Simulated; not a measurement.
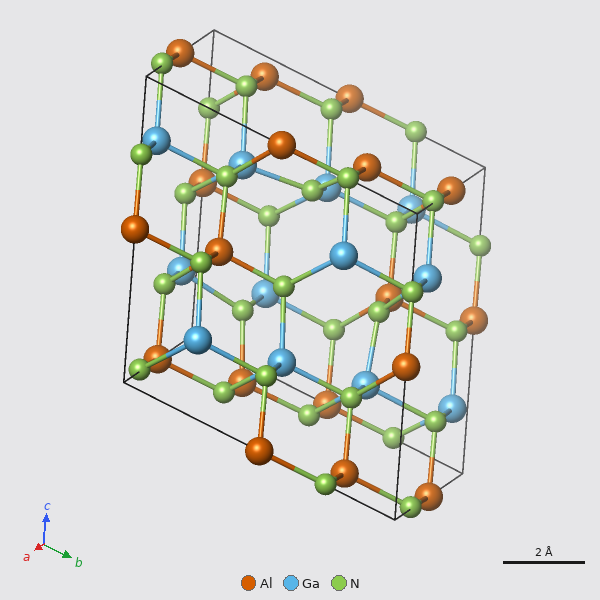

The image is a ball-and-stick drawing of a crystal, viewed slightly off an axis. The wireframe shows the supercell. The host is AlGaN2, in a cell of 32 sites, and the cell carries a charge of -1.

> What kind of defect was put in?

An aluminium vacancy. Around the empty site lie four N at about 2.1 Å.

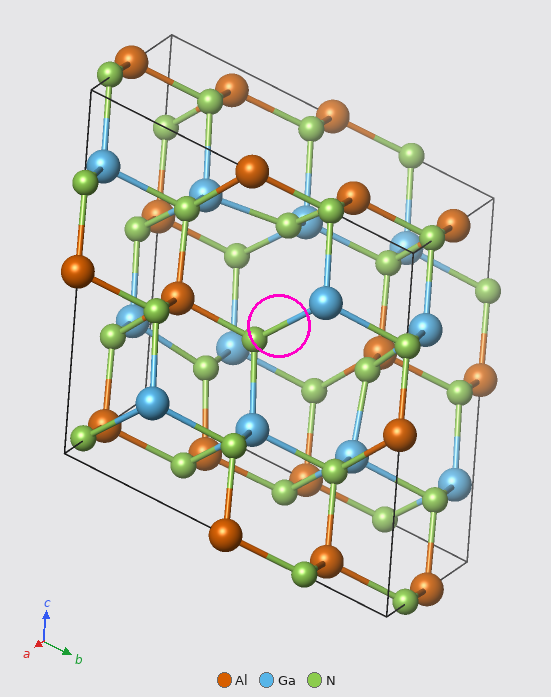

The same cell with a ring at the defect's site.

The atoms were relaxed in the host's cell with the program, DFT PBE, scalar-relativistic, plane waves, PAW.

The PBE relaxation behind this took 41 s (wall time) on 4 threads of Intel Xeon at 2.5 GHz (Skylake/Cascade Lake). Shared machine; development build.
